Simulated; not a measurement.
# C: a line through a two-coordinate scan, part 2 of 2

How does the energy of C (P6_3/mmc, No. 194; 4 atoms in the cell) vary with amplitude of mode 10 (1264 cm⁻¹), at amplitude of mode 4 (527 cm⁻¹) = −0.060 Å?

DFT PBE, scalar-relativistic, plane waves, PAW. The steps go on from the part before.

**8. The run at (−0.060 Å, 0.015 Å)**

A COD entry behind a cell of this session may itself be a prediction, so a difference from it is no test against experiment.

input.yaml

```yaml
crystal:
  lattice:
    - [2.5116408682, 0.0, 0.0]
    - [-1.2558204341, 2.175144797, 0.0]
    - [0.0, 0.0, 4.1802948982]
  atoms:
    - { symbol: C, position: [0.3094445677, 0.6666666667, 0.0663196709] }
    - { symbol: C, position: [0.6905554323, 0.3333333333, 0.5663196709] }
    - { symbol: C, position: [0.3572220989, 0.6666666667, 0.4336803291] }
    - { symbol: C, position: [0.6427779011, 0.3333333333, 0.9336803291] }
basis:
  ecutwfc: 520.0
kpoints:
  mp_grid: { grid: [12, 12, 6] }
hamiltonian:
  xc: pbe
  pseudopotentials: { kind: paw, paw: { folder: soft_1 } }
scf:
  occupations: { method: gaussian, width: 0.05 }
output:
  forces: true
  stress: true
  eigenvalues: true
```

On the command line:

```
$ dft run input.yaml --threads 1 --pin off --max-ram 2048MiB --backend cpu --events-out ev --progress --plain --runs-dir out
```

What it wrote:

```text
Warning: RAYON_NUM_THREADS=1 ignored (pool sized by the plan → 1); use --threads N
Engine: dft, aarch64-unknown-linux-gnu
Pseudopotentials: kind: paw
Pseudopotential: C, paw, valence charge 4, recommended cutoff 420 eV (normal), <dir>
Functional definition: PBE
  parameter kappa = 0.804
  parameter beta = 0.06672455060314922
  exchange = pbe_x(kappa = kappa, mu = beta*pi^2/3)
  correlation = pbe_c(beta = beta)
Crystal: 4 atoms, lattice volume = 22.838 Å³
Basis set: ecut = 520 eV, 627 PW (Γ), exchange–correlation on 40×40×64 points (8 copies of the dense FFT grid, shifted against one another)
Bands: 12, of which v1, the nominal top of the filled ones, is band 8 counted from 1 (7 counted from 0)
Symmetry: 4 space group operations
Space group: C2221 (ITA 20), of the structure as read, at distance tolerance 2.8e-5 Å
k-points: 172 of 864 (time reversal used)
Non-local potential: C, projectors of the file, l = 0: 2, l = 1: 2, l = 2: 1
PAW form: soft (Blöchl's): semilocal exchange-correlation on the pseudo side does not see the compensation charge
PAW one-centre angular grid: C, 110 points (default); XC on 64 Gauss nodes
Initial density: superposition of atomic densities (chi_scale 0.1, normalization cell)
Initial wavefunctions: pseudopotential atomic-orbital guess
Functional: x = pbe(κ = 0.804, μ = 0.2195149727645171), c = pbe(β = 0.06672455060314922)
SCF iter   1: F=—  HF=-1004.099677 eV  |F-HF|=—  |Δ(HF+E_count)|=         —  Δρ=1.36e-1  dr2=3.02e0  ethr=3.10e-3  ⟨swp⟩=5.3  Hψ=10995  notcnv=0
preconditioner: auto → none  [insulator: Δε(μ)=3.725 eV  Ē_g=16.959 eV  σ=0.050 eV  W_gap=1.00  n_scr=2 (ndim 8)  ℏωp=31.1 eV  f_vac=0.000  D(μ)=0.00/eV (n_scr^D=0)  ε∞_Penn≈4.4]
SCF iter   2: F=—  HF=-1003.118159 eV  |F-HF|=—  |Δ(HF+E_count)|=   9.82e-1  Δρ=5.45e-2  dr2=4.22e-1  ethr=3.10e-3  ⟨swp⟩=2.0  Hψ=5379  notcnv=0
SCF iter   3: F=—  HF=-1003.016443 eV  |F-HF|=—  |Δ(HF+E_count)|=   1.02e-1  Δρ=5.93e-3  dr2=2.61e-3  ethr=2.64e-3  ⟨swp⟩=3.0  Hψ=4124  notcnv=0
SCF iter   4: F=—  HF=-1003.017342 eV  |F-HF|=—  |Δ(HF+E_count)|=   8.99e-4  Δρ=2.58e-4  dr2=6.31e-6  ethr=1.63e-5  ⟨swp⟩=2.1  Hψ=3166  notcnv=0
SCF iter   5: F=—  HF=-1003.017363 eV  |F-HF|=—  |Δ(HF+E_count)|=   2.07e-5  Δρ=3.26e-5  dr2=5.92e-8  ethr=6.25e-10  ⟨swp⟩=7.2  Hψ=11902  notcnv=0
SCF iter   6: F=-1003.017363 eV  HF=-1003.017363 eV  |F-HF|=1.87e-10  |Δ(HF+E_count)|=   1.41e-7  Δρ=2.39e-6  dr2=8.09e-10  ethr=3.70e-10  ⟨swp⟩=2.3  Hψ=7485  notcnv=0
SCF 1 converged in 6 iterations: F = -1003.017363 eV  dr2 = 8.09e-10
SCF converged after 6 iterations
Free energy (F): -1003.017363 eV
Harris-Foulkes:  -1003.017363 eV  (|F-HF|=1.87e-10)
Internal energy: -1003.017363 eV  (E = F + TS)
E sigma→0 (E₀):  -1003.017363 eV
Fermi energy:    15.083315 eV
--- Per-component energies (eV) ---
  E_band       = 68.903488
  E_kinetic    = 358.341099
  E_local      = -222.294978  (includes V_loc(G=0)·N_el)
  E_nonlocal   = 91.773664
  E_hartree    = 53.518928
  E_xc         = -190.564661
  E_vxc        = -235.337817  (∫ρ·V_xc dr)
  E_paw        = -399.740897  (= ΣΔE_a)
  E_vpaw       = -30.616077  (= ΣTr[D̂ρ^β])
  E_aug_tail   = 0.000009  (compensation charges beyond the density's cutoff)
  E_ewald      = -694.050525
  E_smearing   = -0.000000  (= −TS)
  E_closure    = 0.000000  (closes the sum)
  Σ components = -1003.017363   (vs F -1003.017363, Δ=0.00e0)
--- Forces (eV/Å), atoms counted from 1 ---
  atom   1  C      0.73456750     0.01892607    -1.09166499
  atom   2  C     -0.73456750    -0.01892607    -1.09166499
  atom   3  C     -0.73456750     0.01892607     1.09166499
  atom   4  C      0.73456750    -0.01892607     1.09166499
  max |Σ_I F_I| component: 1.11e-16 eV/Å
--- Stress (GPa, compression-positive) ---
       -1.294165       0.000000       0.000000
        0.000000      -0.048770       0.000000
        0.000000       0.000000       0.069042
  P = ⅓ Tr σ = -0.4246 GPa (-4.246 kbar)
--- Band table (eV; the first three rows and the last of 172) ---
  k-point 0: bands = ["-8.1847", "-2.5553", "-0.2892", "10.5443", "10.5668", "12.5896", "13.6628", "13.7415", "18.3309", "18.3493", "19.3125", "21.7048"]
  k-point 1: bands = ["-7.9978", "-3.7110", "1.1782", "10.6937", "10.7070", "11.5025", "13.3312", "13.3935", "18.7121", "18.7175", "19.8696", "21.6850"]
  k-point 2: bands = ["-7.4393", "-5.2499", "3.6327", "9.1001", "11.1285", "11.1428", "12.5917", "12.6245", "19.5868", "19.6134", "20.7281", "21.6009"]
  k-point 171: bands = ["-2.1551", "-2.1551", "2.8568", "2.8568", "5.6401", "5.6401", "8.7987", "8.7987", "20.7527", "20.7527", "23.4613", "23.4613"]
```

It took 12 s on 1 thread of Arm Neoverse N1, shared host; peak memory 0.33 GiB.

That is 0.121 eV from the zero.

**9. Grid point (−0.060 Å, 0.045 Å)**

input.yaml

```yaml
crystal:
  lattice:
    - [2.5116408682, 0.0, 0.0]
    - [-1.2558204341, 2.175144797, 0.0]
    - [0.0, 0.0, 4.1802948982]
  atoms:
    - { symbol: C, position: [0.3094445677, 0.6666666667, 0.0734961981] }
    - { symbol: C, position: [0.6905554323, 0.3333333333, 0.5734961981] }
    - { symbol: C, position: [0.3572220989, 0.6666666667, 0.4265038019] }
    - { symbol: C, position: [0.6427779011, 0.3333333333, 0.9265038019] }
basis:
  ecutwfc: 520.0
kpoints:
  mp_grid: { grid: [12, 12, 6] }
hamiltonian:
  xc: pbe
  pseudopotentials: { kind: paw, paw: { folder: soft_1 } }
scf:
  occupations: { method: gaussian, width: 0.05 }
output:
  forces: true
  stress: true
  eigenvalues: true
```

On the command line:

```
$ dft run input.yaml --threads 1 --pin off --max-ram 2048MiB --backend cpu --events-out ev --progress --plain --runs-dir out
```

What it wrote:

```text
[... 28 lines left out ...]
SCF 1 converged in 6 iterations: F = -1002.740817 eV  dr2 = 2.34e-9
SCF converged after 6 iterations
Free energy (F): -1002.740817 eV
Harris-Foulkes:  -1002.740817 eV  (|F-HF|=1.04e-9)
Internal energy: -1002.740817 eV  (E = F + TS)
E sigma→0 (E₀):  -1002.740817 eV
Fermi energy:    14.978505 eV
--- Per-component energies (eV) ---
  E_band       = 68.940963
  E_kinetic    = 358.437436
  E_local      = -222.057969  (includes V_loc(G=0)·N_el)
  E_nonlocal   = 91.888808
  E_hartree    = 53.297433
  E_xc         = -190.521246
  E_vxc        = -235.279992  (∫ρ·V_xc dr)
  E_paw        = -399.764253  (= ΣΔE_a)
  E_vpaw       = -30.641919  (= ΣTr[D̂ρ^β])
  E_aug_tail   = 0.000007  (compensation charges beyond the density's cutoff)
  E_ewald      = -694.021033
  E_smearing   = -0.000000  (= −TS)
  E_closure    = 0.000000  (closes the sum)
  Σ components = -1002.740817   (vs F -1002.740817, Δ=0.00e0)
--- Forces (eV/Å), atoms counted from 1 ---
  atom   1  C      0.68928294     0.02021719    -3.58603351
  atom   2  C     -0.68928294    -0.02021719    -3.58603351
  atom   3  C     -0.68928294     0.02021719     3.58603351
  atom   4  C      0.68928294    -0.02021719     3.58603351
  max |Σ_I F_I| component: 6.94e-18 eV/Å
--- Stress (GPa, compression-positive) ---
       -1.177295       0.000000       0.000000
        0.000000      -0.044164       0.000000
        0.000000       0.000000       4.654973
  P = ⅓ Tr σ = 1.1445 GPa (11.445 kbar)
--- Band table (eV; the first three rows and the last of 172) ---
  k-point 0: bands = ["-8.1870", "-2.3515", "-0.7468", "10.6748", "10.6985", "11.5931", "14.2044", "14.2969", "17.9053", "17.9232", "20.3713", "21.8594"]
  k-point 1: bands = ["-8.0006", "-3.6724", "0.8716", "10.6573", "10.8326", "10.8831", "13.7765", "13.8450", "18.3927", "18.4005", "20.7268", "21.8605"]
  k-point 2: bands = ["-7.4432", "-5.2485", "3.3169", "8.5424", "11.2946", "11.3102", "12.9014", "12.9344", "19.4212", "19.4624", "21.2533", "21.8438"]
  k-point 171: bands = ["-2.1831", "-2.1831", "2.8765", "2.8765", "5.8381", "5.8381", "8.5136", "8.5136", "20.8001", "20.8001", "23.0070", "23.0070"]
```

It took 13 s on 1 thread of Arm Neoverse N1, shared host; peak memory 0.33 GiB.

On the map this point reads 0.397 eV.

**10. Point (−0.060 Å, 0.060 Å)**

input.yaml

```yaml
crystal:
  lattice:
    - [2.5116408682, 0.0, 0.0]
    - [-1.2558204341, 2.175144797, 0.0]
    - [0.0, 0.0, 4.1802948982]
  atoms:
    - { symbol: C, position: [0.3094445677, 0.6666666667, 0.0770844617] }
    - { symbol: C, position: [0.6905554323, 0.3333333333, 0.5770844617] }
    - { symbol: C, position: [0.3572220989, 0.6666666667, 0.4229155383] }
    - { symbol: C, position: [0.6427779011, 0.3333333333, 0.9229155383] }
basis:
  ecutwfc: 520.0
kpoints:
  mp_grid: { grid: [12, 12, 6] }
hamiltonian:
  xc: pbe
  pseudopotentials: { kind: paw, paw: { folder: soft_1 } }
scf:
  occupations: { method: gaussian, width: 0.05 }
output:
  forces: true
  stress: true
  eigenvalues: true
```

On the command line:

```
$ dft run input.yaml --threads 1 --pin off --max-ram 2048MiB --backend cpu --events-out ev --progress --plain --runs-dir out
```

What it wrote:

```text
Warning: RAYON_NUM_THREADS=1 ignored (pool sized by the plan → 1); use --threads N
[... 8 set-up lines as earlier in the session ...]
Crystal: 4 atoms, lattice volume = 22.838 Å³
Basis set: ecut = 520 eV, 627 PW (Γ), exchange–correlation on 40×40×64 points (8 copies of the dense FFT grid, shifted against one another)
Bands: 12, of which v1, the nominal top of the filled ones, is band 8 counted from 1 (7 counted from 0)
[... 2 set-up lines as earlier in the session ...]
k-points: 172 of 864 (time reversal used)
[... 6 set-up lines as earlier in the session ...]
SCF iter   1: F=—  HF=-1003.574829 eV  |F-HF|=—  |Δ(HF+E_count)|=         —  Δρ=1.37e-1  dr2=3.03e0  ethr=3.10e-3  ⟨swp⟩=5.2  Hψ=10914  notcnv=0
preconditioner: auto → none  [insulator: Δε(μ)=1.558 eV  Ē_g=16.800 eV  σ=0.050 eV  W_gap=1.00  n_scr=2 (ndim 8)  ℏωp=31.1 eV  f_vac=0.000  D(μ)=0.00/eV (n_scr^D=0)  ε∞_Penn≈4.4]
SCF iter   2: F=—  HF=-1002.606706 eV  |F-HF|=—  |Δ(HF+E_count)|=   9.68e-1  Δρ=5.68e-2  dr2=4.77e-1  ethr=3.10e-3  ⟨swp⟩=2.0  Hψ=5337  notcnv=0
SCF iter   3: F=—  HF=-1002.483122 eV  |F-HF|=—  |Δ(HF+E_count)|=   1.24e-1  Δρ=4.87e-3  dr2=1.87e-3  ethr=2.98e-3  ⟨swp⟩=2.8  Hψ=4048  notcnv=0
SCF iter   4: F=—  HF=-1002.484148 eV  |F-HF|=—  |Δ(HF+E_count)|=   1.03e-3  Δρ=3.01e-4  dr2=7.36e-6  ethr=1.17e-5  ⟨swp⟩=2.3  Hψ=3395  notcnv=0
SCF iter   5: F=—  HF=-1002.484156 eV  |F-HF|=—  |Δ(HF+E_count)|=   7.70e-6  Δρ=3.91e-5  dr2=1.16e-7  ethr=4.60e-8  ⟨swp⟩=2.2  Hψ=3373  notcnv=0
SCF iter   6: F=-1002.484156 eV  HF=-1002.484156 eV  |F-HF|=3.59e-9  |Δ(HF+E_count)|=   1.81e-7  Δρ=5.45e-6  dr2=2.91e-9  ethr=6.25e-10  ⟨swp⟩=5.6  Hψ=10201  notcnv=0
SCF 1 converged in 6 iterations: F = -1002.484156 eV  dr2 = 2.91e-9
SCF converged after 6 iterations
Free energy (F): -1002.484156 eV
Harris-Foulkes:  -1002.484156 eV  (|F-HF|=3.59e-9)
Internal energy: -1002.484156 eV  (E = F + TS)
E sigma→0 (E₀):  -1002.484156 eV
Fermi energy:    14.924469 eV
--- Per-component energies (eV) ---
  E_band       = 68.851606
  E_kinetic    = 358.641396
  E_local      = -222.468762  (includes V_loc(G=0)·N_el)
  E_nonlocal   = 92.036167
  E_hartree    = 53.296410
  E_xc         = -190.511134
  E_vxc        = -235.264078  (∫ρ·V_xc dr)
  E_paw        = -399.802680  (= ΣΔE_a)
  E_vpaw       = -30.685605  (= ΣTr[D̂ρ^β])
  E_aug_tail   = 0.000005  (compensation charges beyond the density's cutoff)
  E_ewald      = -693.675558
  E_smearing   = -0.000000  (= −TS)
  E_closure    = 0.000000  (closes the sum)
  Σ components = -1002.484156   (vs F -1002.484156, Δ=0.00e0)
--- Forces (eV/Å), atoms counted from 1 ---
  atom   1  C      0.64596442     0.02057984    -4.98601772
  atom   2  C     -0.64596442    -0.02057984    -4.98601772
  atom   3  C     -0.64596442     0.02057984     4.98601772
  atom   4  C      0.64596442    -0.02057984     4.98601772
  max |Σ_I F_I| component: 1.11e-16 eV/Å
--- Stress (GPa, compression-positive) ---
       -0.516697       0.000000       0.000000
        0.000000       0.520934       0.000000
        0.000000       0.000000       9.469145
  P = ⅓ Tr σ = 3.1578 GPa (31.578 kbar)
--- Band table (eV; the first three rows and the last of 172) ---
  k-point 0: bands = ["-8.1960", "-2.2463", "-0.9960", "10.7212", "10.7455", "11.1053", "14.4831", "14.5839", "17.6668", "17.6848", "20.9280", "21.9435"]
  k-point 1: bands = ["-8.0100", "-3.6707", "0.7179", "10.2631", "10.8829", "10.9143", "13.9879", "14.0587", "18.2256", "18.2392", "21.1926", "21.9557"]
  k-point 2: bands = ["-7.4539", "-5.2604", "3.1512", "8.2451", "11.3575", "11.3740", "13.0353", "13.0676", "19.3425", "19.3929", "21.5013", "21.9214"]
  k-point 171: bands = ["-2.2164", "-2.2164", "2.8696", "2.8696", "5.9261", "5.9261", "8.3943", "8.3943", "20.7089", "20.7089", "22.7176", "22.7176"]
```

Wall time 12 s (1 thread of Arm Neoverse N1, shared host); peak memory 0.33 GiB.

That is 0.654 eV from the zero.

**11. Results**

The summary covers parts 1 to 2.

| amplitude of mode 10 (1264 cm⁻¹), largest displacement (Å) | step | energy (eV) | slope (eV per Å) | pressure (GPa) | band gap on the k-mesh (eV) | largest force on an atom (eV/Å) |
| --- | --- | --- | --- | --- | --- | --- |
| −0.060 | 3 | 0.515 | −13.0 | 5.8 | 1.90 | 3.32 |
| −0.045 | 4 | 0.339 | −10.4 | 3.7 | 2.82 | 2.70 |
| −0.030 | 5 | 0.204 | −7.4 | 2.0 | 3.37 | 1.99 |
| −0.015 | 6 | 0.118 | −3.9 | 0.7 | 3.54 | 1.23 |
| 0.000 | 7 | 0.089 | 0.0 | −0.2 | 3.32 | 0.74 |
| 0.015 | 8 | 0.121 | 4.4 | −0.4 | 2.68 | 1.32 |
| 0.030 | – | 0.222 | 9.1 | 0.0 | 2.03 | 2.40 |
| 0.045 | 9 | 0.397 | 14.3 | 1.1 | 1.36 | 3.65 |
| 0.060 | 10 | 0.654 | 19.9 | 3.2 | 0.68 | 5.03 |

Energies count from the relaxed high-symmetry cell. Rows without a step come from runs not printed here or follow by symmetry. Slopes come from the forces (and the stress, where the cell changes), not from differences of energies.

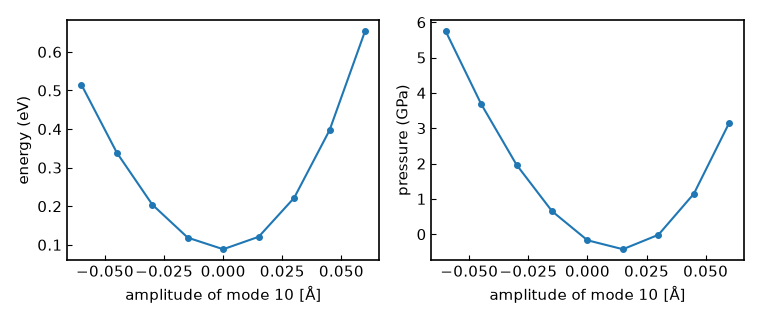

Energy and pressure along the line.

In words: Along the line the energy is lowest at 0.000 Å, 0.089 eV from the zero. Energies and slopes round the minimum, fitted together, put the minimum at 0.0000 Å, with a curvature of about 280 eV per Å². The highest point computed, at 0.060 Å, lies 0.565 eV above the lowest. This is one cut through a surface in two coordinates; the map's lowest point lies off it. With the other coordinates free, the energies away from the reference would be the same or lower.

These are semilocal Kohn-Sham gaps, which aren't the measured quantity. Such gaps usually fall short of the measured ones.
